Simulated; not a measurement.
# Structure of Pt

Pt, cubic, space group Im3̄m (No. 229); a = 3.121 Å. Cell and atoms were relaxed with PBEsol.

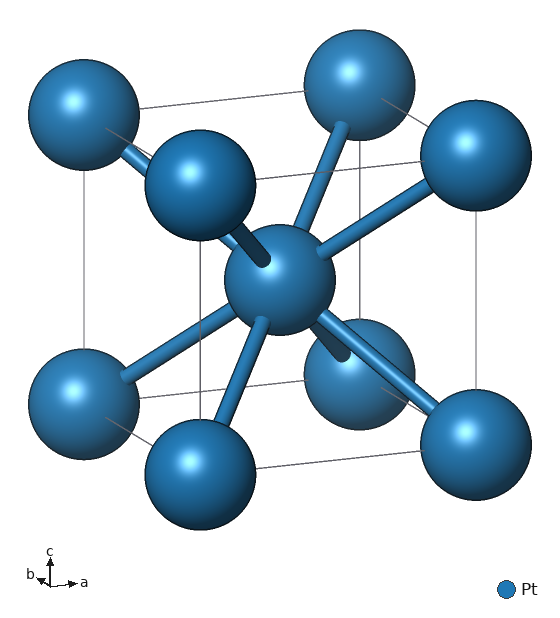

Thin lines mark the conventional cell.

Around each Pt lie eight Pt, at the corners of a regular cube, 2.70 Å away. Six more follow at 3.12 Å.

The conventional cell holds 2 formula units in 30.4 Å³, which makes a density of 21.31 g/cm³. Pt normally takes another structure (Fm3̄m).

The underlying crystal structure is not the ambient form of Pt, or its cell was measured under non-ambient conditions.

The run (cell relaxation, PBEsol, Pt, 1 atom, k-mesh 18×18×18, cutoff 420 eV) took 3 s on 4 threads of Arm Neoverse V1, shared host.
